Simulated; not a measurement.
## Single-point calculation, with input and output: Ge53W (charge +1) (part 1 of 2)

The run: single-point calculation of Ge53W (defect cell, 54 atoms in the cell, total charge +1). Method and program: DFT PBE, scalar-relativistic, plane waves, PAW, spin-polarised.

The structure derives from an entry of the Crystallography Open Database.

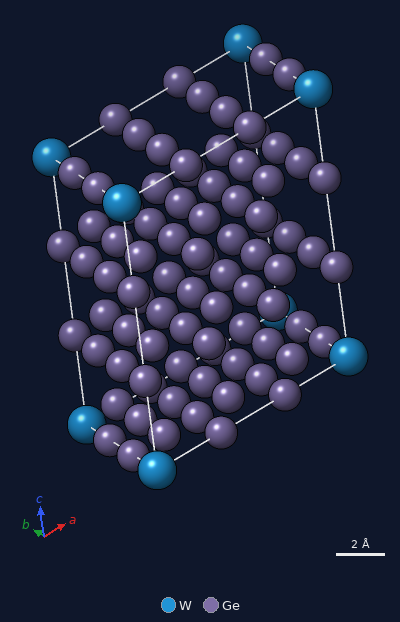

**Figure 1.** The structure (spheres-only view of the cell of the calculation, seen slightly off an axis). An atom can appear more than once, as a periodic image.

The input:
```yaml
crystal:
  lattice:
    - [0.0, 8.48673, 8.48673]
    - [8.48673, 0.0, 8.48673]
    - [8.48673, 8.48673, 0.0]
  atoms:
    - { symbol: W, position: [0.0004460777, -0.0003278333, 2.76442e-05], spin: 0.83 }
    - { symbol: Ge, position: [-0.001217678, -0.0011457857, 0.3346768969] }
    - { symbol: Ge, position: [-0.0012501208, -0.0011240134, 0.6677655948] }
    - { symbol: Ge, position: [-0.0012414492, 0.3346577047, -0.0010679035] }
    - { symbol: Ge, position: [0.0005256642, 0.3330757981, 0.3331559438] }
    - { symbol: Ge, position: [-0.0011849529, 0.3346342101, 0.6675305357] }
    - { symbol: Ge, position: [-0.0011914784, 0.6675716379, -0.0009699306] }
    - { symbol: Ge, position: [-0.0011724168, 0.667589531, 0.3346047832] }
    - { symbol: Ge, position: [-0.0002216485, 0.6667744129, 0.666754373] }
    - { symbol: Ge, position: [0.3343413356, -0.001124156, -0.0009603899] }
    - { symbol: Ge, position: [0.3329304009, 0.0008955928, 0.3331521397] }
    - { symbol: Ge, position: [0.3342298589, -0.0010983079, 0.6678977424] }
    - { symbol: Ge, position: [0.3330102136, 0.3328978065, 0.0009479147] }
    - { symbol: Ge, position: [0.3330375869, 0.3329423778, 0.3331383676] }
    - { symbol: Ge, position: [0.3333357848, 0.3333332747, 0.6666778054] }
    - { symbol: Ge, position: [0.3344259739, 0.6675379851, -0.0009193588] }
    - { symbol: Ge, position: [0.333415204, 0.6664557038, 0.3335419511] }
    - { symbol: Ge, position: [0.3333713582, 0.6664914653, 0.6666853157] }
    - { symbol: Ge, position: [0.66772035, -0.0011085106, -0.0010581982] }
    - { symbol: Ge, position: [0.667696574, -0.0010712525, 0.3343628872] }
    - { symbol: Ge, position: [0.6665594568, -0.00030663, 0.6668556193] }
    - { symbol: Ge, position: [0.6676236669, 0.3345444753, -0.0011081105] }
    - { symbol: Ge, position: [0.6664819178, 0.3333830611, 0.3334077128] }
    - { symbol: Ge, position: [0.6664545343, 0.3333842834, 0.666676747] }
    - { symbol: Ge, position: [0.6665195435, 0.6669562539, -0.0002073266] }
    - { symbol: Ge, position: [0.6664415894, 0.6665505256, 0.3335045947] }
    - { symbol: Ge, position: [0.6664999571, 0.6669134646, 0.6667851818] }
    - { symbol: Ge, position: [0.0830060624, 0.0834515932, 0.0834036902], spin: 0.2 }
    - { symbol: Ge, position: [0.0824067031, 0.0825107868, 0.4175762691] }
    - { symbol: Ge, position: [0.0830017078, 0.0833998964, 0.750259239], spin: 0.2 }
    - { symbol: Ge, position: [0.0825168697, 0.4173584884, 0.0826367524] }
    - { symbol: Ge, position: [0.0825058649, 0.4174127798, 0.4173476712] }
    - { symbol: Ge, position: [0.083413846, 0.4169672456, 0.7497567733] }
    - { symbol: Ge, position: [0.0832523792, 0.749901723, 0.0834262931], spin: 0.2 }
    - { symbol: Ge, position: [0.0834998888, 0.7497100534, 0.4170044505] }
    - { symbol: Ge, position: [0.0834843075, 0.749741812, 0.74985349] }
    - { symbol: Ge, position: [0.4175496242, 0.0823405679, 0.0825675392] }
    - { symbol: Ge, position: [0.4174857829, 0.0823786792, 0.417626626] }
    - { symbol: Ge, position: [0.4167682765, 0.0835217053, 0.7499003349] }
    - { symbol: Ge, position: [0.4174741764, 0.417304114, 0.0825844366] }
    - { symbol: Ge, position: [0.416422291, 0.4163848693, 0.4165742474] }
    - { symbol: Ge, position: [0.4163885444, 0.416349577, 0.7507031966] }
    - { symbol: Ge, position: [0.4167923765, 0.749730631, 0.0837023299] }
    - { symbol: Ge, position: [0.416333034, 0.750638131, 0.4165474288] }
    - { symbol: Ge, position: [0.4167550754, 0.7497490404, 0.7499016118] }
    - { symbol: Ge, position: [0.7508454042, 0.0832063807, 0.0829868072], spin: 0.2 }
    - { symbol: Ge, position: [0.7496090964, 0.0835330493, 0.4170041895] }
    - { symbol: Ge, position: [0.7495814639, 0.0835226307, 0.7498149836] }
    - { symbol: Ge, position: [0.7495681271, 0.4171319177, 0.0835181343] }
    - { symbol: Ge, position: [0.7502814255, 0.416474514, 0.4165887032] }
    - { symbol: Ge, position: [0.7496289583, 0.4171136299, 0.7497215227] }
    - { symbol: Ge, position: [0.7496241333, 0.7497780233, 0.0836411848] }
    - { symbol: Ge, position: [0.7496176516, 0.7497840983, 0.4170073916] }
    - { symbol: Ge, position: [0.7499623444, 0.7499480132, 0.7500216207] }
magnetization:
  spin_polarized: true
total_charge: 1
basis:
  ecutwfc: 420
  fft_grid_basis: typed
kpoints:
  mp_grid: { grid: [1, 1, 1] }
hamiltonian:
  xc: pbe
  pseudopotentials: { kind: paw }
scf:
  occupations: { method: gaussian, width: 0.05 }
output:
  forces: true
  stress: false
  eigenvalues: true
  bader: true
  write_density: true
  volumetric_format: npy
  populations: true
```

Hardware: 8 threads of Arm Neoverse V2, 24 GiB of memory available, shared host.

Run as:
```bash
dft run input.yaml --threads 8 --pin off --max-ram 16384MiB --backend cpu --events-out ev --progress --plain --runs-dir out
```

The program's output:
```
Engine: dft, aarch64-unknown-linux-gnu
Pseudopotentials: kind: paw
Pseudopotential: W, paw, valence charge 14, recommended cutoff 420 eV (normal), W.paw
Pseudopotential: Ge, paw, valence charge 14, recommended cutoff 420 eV (normal), Ge.paw
Functional definition: PBE
  parameter kappa = 0.804
  parameter beta = 0.06672455060314922
  exchange = pbe_x(kappa = kappa, mu = beta*pi^2/3)
  correlation = pbe_c(beta = beta)
Crystal: 54 atoms, lattice volume = 1222.506 Å³
Basis set: ecut = 420 eV, 23973 PW (Γ), exchange–correlation on 162×162×162 points (8 copies of the dense FFT grid, shifted against one another)
Bands: 454, of which v1, the nominal top of the filled ones, is band 378 counted from 1 (377 counted from 0)
Symmetry: 1 space group operations
Space group: P1 (ITA 1), of the structure as read, at distance tolerance 1.1e-4 Å
Magnetic group: BNS 1.1 (UNI 1), of the structure as read, at distance tolerance 1.1e-4 Å
k-points: 1
Non-local potential: W, projectors of the file, l = 0: 3, l = 1: 2, l = 2: 2, l = 3: 1
Non-local potential: Ge, projectors of the file, l = 0: 2, l = 1: 2, l = 2: 3, l = 3: 1
PAW form: soft (Blöchl's): semilocal exchange-correlation on the pseudo side does not see the compensation charge
PAW one-centre angular grid: W, 590 points (default); XC on 64 Gauss nodes
PAW one-centre angular grid: Ge, 590 points (default); XC on 64 Gauss nodes
Initial density: superposition of atomic densities (chi_scale 0.1, normalization cell)
Starting moments: Σ|m| = 1.63 μB on 5 of 54 sites
Initial wavefunctions: pseudopotential atomic-orbital guess
Functional: x = pbe(κ = 0.804, μ = 0.2195149727645171), c = pbe(β = 0.06672455060314922)
iter 1 solved again at ethr=2.29e-3 eV; its pass at ethr=3.10e-3 eV (dr2=1.73e1 eV) is discarded
SCF iter   1: F=—  HF=-238002.129046 eV  |F-HF|=—  |Δ(HF+E_count)|=         —  Δρ=2.04e-2 (↑2.04e-2 ↓2.01e-2)  dr2=1.75e1  dr2_m=9.69e-2  M=2.393 μB ∫|m|=2.420 μB  β_m=0.30  ethr=2.29e-3  ⟨swp⟩=2.0  Hψ=3936  notcnv=0
Mixer restart at iter 1: flushing history
preconditioner: auto → Resta (q_TF=auto, 2.518 Å⁻¹)  ε∞=2.7  [insulator: Δε(μ)=0.066 eV  Ē_g=22.399 eV  σ=0.050 eV  W_gap=0.61  n_scr=330 (ndim 8)  ℏωp=29.0 eV  f_vac=0.000  D(μ)=53.22/eV (n_scr^D=458)  ε∞_Penn≈2.7]
spin=Collinear: Resta preconditioning applied to the charge; magnetization (m = ρ↑ − ρ↓) channel mixes plain (no charge-response kernel on spin).
SCF iter   2: F=—  HF=-238003.426659 eV  |F-HF|=—  |Δ(HF+E_count)|=    1.30e0  Δρ=1.52e-2 (↑1.52e-2 ↓1.50e-2)  dr2=1.03e1  dr2_m=2.84e-2  M=2.290 μB ∫|m|=2.323 μB  β_m=0.65  ethr=2.29e-3  ⟨swp⟩=1.0  Hψ=908  notcnv=0
preconditioner: auto → Kerker (q_TF=auto, 2.518 Å⁻¹)  [metal: Δε(μ)=0.037 eV  Ē_g=22.374 eV  σ=0.050 eV  W_gap=0.39  n_scr=330 (ndim 8)  ℏωp=29.0 eV  f_vac=0.001  D(μ)=65.95/eV (n_scr^D=608)]
spin=Collinear: Kerker preconditioning applied to the charge; magnetization (m = ρ↑ − ρ↓) channel mixes plain (no charge-response kernel on spin).
SCF iter   3: F=—  HF=-238005.889672 eV  |F-HF|=—  |Δ(HF+E_count)|=    2.46e0  Δρ=3.07e-3 (↑2.56e-3 ↓3.07e-3)  dr2=2.47e0  dr2_m=8.97e-3  M=2.137 μB ∫|m|=2.211 μB  β_m=0.82  ethr=1.36e-3  ⟨swp⟩=4.0  Hψ=1314  notcnv=0
SCF iter   4: F=—  HF=-238005.898432 eV  |F-HF|=—  |Δ(HF+E_count)|=   8.76e-3  Δρ=4.87e-3 (↑2.06e-3 ↓4.87e-3)  dr2=5.36e-1  dr2_m=8.77e-2  M=2.893 μB ∫|m|=2.971 μB  β_m=0.76  ethr=3.27e-4  ⟨swp⟩=2.0  Hψ=1770  notcnv=0  defer=132
SCF iter   5: F=—  HF=-238005.896438 eV  |F-HF|=—  |Δ(HF+E_count)|=   1.99e-3  Δρ=2.87e-3 (↑9.00e-4 ↓2.87e-3)  dr2=2.62e-1  dr2_m=2.97e-2  M=2.897 μB ∫|m|=3.008 μB  β_m=0.88  ethr=7.10e-5  ⟨swp⟩=2.0  Hψ=1435  notcnv=0  defer=132
preconditioner: auto → Resta (q_TF=auto, 2.518 Å⁻¹)  ε∞=2.7  [insulator: Δε(μ)=0.177 eV  Ē_g=22.252 eV  σ=0.050 eV  W_gap=0.68  n_scr=330 (ndim 8)  ℏωp=29.0 eV  f_vac=0.079  D(μ)=33.80/eV (n_scr^D=258)  ε∞_Penn≈2.7]
spin=Collinear: Resta preconditioning applied to the charge; magnetization (m = ρ↑ − ρ↓) channel mixes plain (no charge-response kernel on spin).
SCF iter   6: F=—  HF=-238005.923967 eV  |F-HF|=—  |Δ(HF+E_count)|=   2.75e-2  Δρ=1.11e-3 (↑1.11e-3 ↓7.12e-4)  dr2=1.11e-1  dr2_m=2.65e-3  M=2.896 μB ∫|m|=3.060 μB  β_m=0.75  ethr=3.47e-5  ⟨swp⟩=2.0  Hψ=1757  notcnv=0  defer=127
SCF iter   7: F=—  HF=-238005.928797 eV  |F-HF|=—  |Δ(HF+E_count)|=   4.83e-3  Δρ=3.78e-4 (↑3.78e-4 ↓2.69e-4)  dr2=6.72e-3  dr2_m=4.14e-4  M=2.896 μB ∫|m|=3.071 μB  β_m=0.81  ethr=1.47e-5  ⟨swp⟩=2.0  Hψ=1665  notcnv=0  defer=127
SCF iter   8: F=—  HF=-238005.933698 eV  |F-HF|=—  |Δ(HF+E_count)|=   4.90e-3  Δρ=1.18e-4 (↑1.18e-4 ↓1.16e-4)  dr2=2.48e-3  dr2_m=9.96e-6  M=2.896 μB ∫|m|=3.082 μB  β_m=0.79  ethr=8.89e-7  ⟨swp⟩=2.0  Hψ=1733  notcnv=0  defer=127
SCF iter   9: F=—  HF=-238005.933981 eV  |F-HF|=—  |Δ(HF+E_count)|=   2.83e-4  Δρ=7.38e-5 (↑3.68e-5 ↓7.38e-5)  dr2=3.16e-4  dr2_m=1.19e-5  M=2.897 μB ∫|m|=3.085 μB  β_m=0.81  ethr=3.29e-7  ⟨swp⟩=2.0  Hψ=1651  notcnv=0  defer=127
SCF iter  10: F=—  HF=-238005.934093 eV  |F-HF|=—  |Δ(HF+E_count)|=   1.11e-4  Δρ=3.05e-5 (↑1.98e-5 ↓3.05e-5)  dr2=2.63e-5  dr2_m=3.92e-6  M=2.897 μB ∫|m|=3.085 μB  β_m=0.75  ethr=4.18e-8  ⟨swp⟩=2.0  Hψ=1651  notcnv=0  defer=127
SCF iter  11: F=—  HF=-238005.934027 eV  |F-HF|=—  |Δ(HF+E_count)|=   6.58e-5  Δρ=1.39e-5 (↑8.92e-6 ↓1.39e-5)  dr2=4.29e-6  dr2_m=1.03e-6  M=2.897 μB ∫|m|=3.084 μB  β_m=0.87  ethr=3.48e-9  ⟨swp⟩=2.0  Hψ=1663  notcnv=0  defer=127
SCF iter  12: F=—  HF=-238005.934029 eV  |F-HF|=—  |Δ(HF+E_count)|=   2.54e-6  Δρ=2.83e-6 (↑2.30e-6 ↓2.83e-6)  dr2=6.52e-7  dr2_m=4.48e-9  M=2.897 μB ∫|m|=3.084 μB  β_m=0.83  ethr=5.68e-10  ⟨swp⟩=2.0  Hψ=1664  notcnv=0  defer=127
SCF iter  13: F=—  HF=-238005.934030 eV  |F-HF|=—  |Δ(HF+E_count)|=   2.45e-7  Δρ=1.15e-6 (↑1.00e-6 ↓1.15e-6)  dr2=9.50e-8  dr2_m=7.20e-10  M=2.897 μB ∫|m|=3.084 μB  β_m=0.84  ethr=8.63e-11  ⟨swp⟩=2.0  Hψ=1663  notcnv=0  defer=127
SCF iter  14: F=-238005.934030 eV  HF=-238005.934030 eV  |F-HF|=1.40e-8  |Δ(HF+E_count)|=   5.52e-8  Δρ=5.21e-7 (↑5.21e-7 ↓4.43e-7)  dr2=1.98e-8  dr2_m=1.51e-10  M=2.897 μB ∫|m|=3.084 μB  ethr=1.26e-11  ⟨swp⟩=10.0  Hψ=4898  notcnv=0
SCF 1 converged in 14 iterations: F = -238005.934030 eV  dr2 = 1.98e-8
  greatest PAW one-centre occupation: 1.000 electrons in one spin orbital (limit 2), on the W atom at site 0 (counted from 0), in its partial waves of l = 0
```

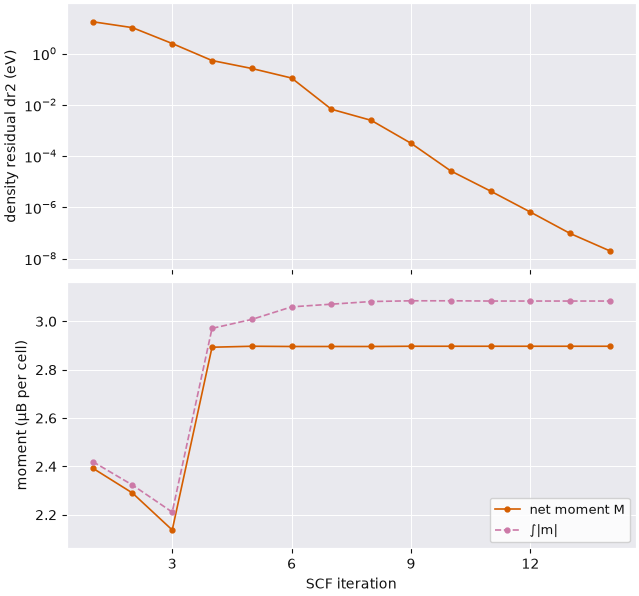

**Figure 2.** Convergence of the self-consistent field: density residual dr2 and magnetic moment against the SCF iteration. The residual falls at every step. The net moment goes from 2.4 to 2.9 μB per cell.

```
SCF converged after 14 iterations
Magnetization: 2.8970 μB (378.9485 up, 376.0515 down)
Absolute magnetization: 3.0858 μB (∫|ρ↑−ρ↓|, with the PAW one-centre terms)
Spin contamination: 0.0474 ħ² per cell (⟨S²⟩ above its minimum at these occupations)
Per-site moments (μB) at R_I (Å): [(0.8673100955027369, 1.0089738851877905), (0.018019319606321253, 1.007153016194998), (0.018003338491658086, 1.007113261849033), (0.017824550463397332, 1.007276687183327), (0.011636566104982524, 1.0115743204557661), (0.017869812107295244, 1.0072055027923614), (0.01781065034548989, 1.0072824021545432), (0.017840064282254455, 1.0073466384011862), (0.00401237292047129, 1.0095782182310618), (0.01829533356233741, 1.0071314127544695), (0.011687791904944815, 1.0116277842651409), (0.018264178241275117, 1.0071851409996853), (0.01165903220611883, 1.0115762711476872), (0.011669233099245094, 1.0116504735262264), (0.012303402419298613, 1.0098255689900204), (0.018056412474890905, 1.00729116937197), (0.012355488186416696, 1.0099388214745784), (0.012369738351902795, 1.010011434123684), (0.018417061181021297, 1.0070296588417273), (0.01841271733915894, 1.0071523732669367), (0.0039854585311021205, 1.0095578800996126), (0.01818901726719552, 1.0072078111462643), (0.012231108205883193, 1.0099816069458505), (0.012228538586141239, 1.0100286419368285), (0.003986366349760952, 1.0094884063941523), (0.012284793353048332, 1.0100351299268366), (0.0039814317668208565, 1.0095097833358455), (-0.007977578225392344, 1.0094414838061225), (0.0036088787104944287, 1.0113181804614004), (-0.007993925773384043, 1.009655478248289), (0.0036867543275759303, 1.0112532882217133), (0.003681002521128539, 1.0113053595517465), (0.01455825380739327, 1.0072055027923614), (-0.00785367208270827, 1.0096610047676646), (0.014558634624827687, 1.007153016194998), (0.01455652111516356, 1.007113261849033), (0.00350712964704225, 1.011278034130146), (0.0035174655045750367, 1.0114392945704835), (0.01497093754831926, 1.0071314127544695), (0.0035577557777118117, 1.0111948457480804), (0.011452032210754741, 1.0108307662758067), (0.011462822092318924, 1.0108579046361403), (0.01480161775594174, 1.0071559915380432), (0.011438481591136003, 1.011020481317004), (0.014808849276239959, 1.0071851409996853), (-0.008188160988159467, 1.0089738851877905), (0.014993591399668224, 1.0072074590816336), (0.014969765953740614, 1.0070821755723658), (0.014824591907906193, 1.0072078111462643), (0.011522086682644171, 1.0108796722668525), (0.014812121472807239, 1.0072559375805665), (0.014802452378126567, 1.0070296588417273), (0.014816872203407657, 1.0071523732669367), (0.010650879421203052, 1.0095097833358455)]
Free energy (F): -238005.934030 eV
Harris-Foulkes:  -238005.934030 eV  (|F-HF|=1.40e-8)
Internal energy: -238005.891788 eV  (E = F + TS)
E sigma→0 (E₀):  -238005.912909 eV
Entropy (-TS):   -0.042241 eV (-0.782 meV/atom)
Fermi energy:    8.570876 eV
--- Per-component energies (eV) ---
  E_band       = -8023.139784
  E_kinetic    = 6384.326658
  E_local      = -132104.736003  (includes V_loc(G=0)·N_el)
  E_nonlocal   = 22234.720619
  E_hartree    = 57965.360931
  E_xc         = -4260.416755
  E_vxc        = -3650.146140  (∫ρ·V_xc dr)
  E_paw        = -115674.526790  (= ΣΔE_a)
  E_vpaw       = -16818.050183  (= ΣTr[D̂ρ^β])
  E_aug_tail   = 0.018902  (compensation charges beyond the density's cutoff)
  E_ewald      = -72550.639350
  E_smearing   = -0.042241  (= −TS)
  E_closure    = 0.000000  (closes the sum)
  E_deformation_potential = 14.289349  (in the stress; not in F)
  Σ components = -238005.934030   (vs F -238005.934030, Δ=0.00e0)
```

The run behind this (54 atoms in its input) took 2.2 min on 8 threads of Arm Neoverse V2. The machine was shared with other jobs. The program was a development build.
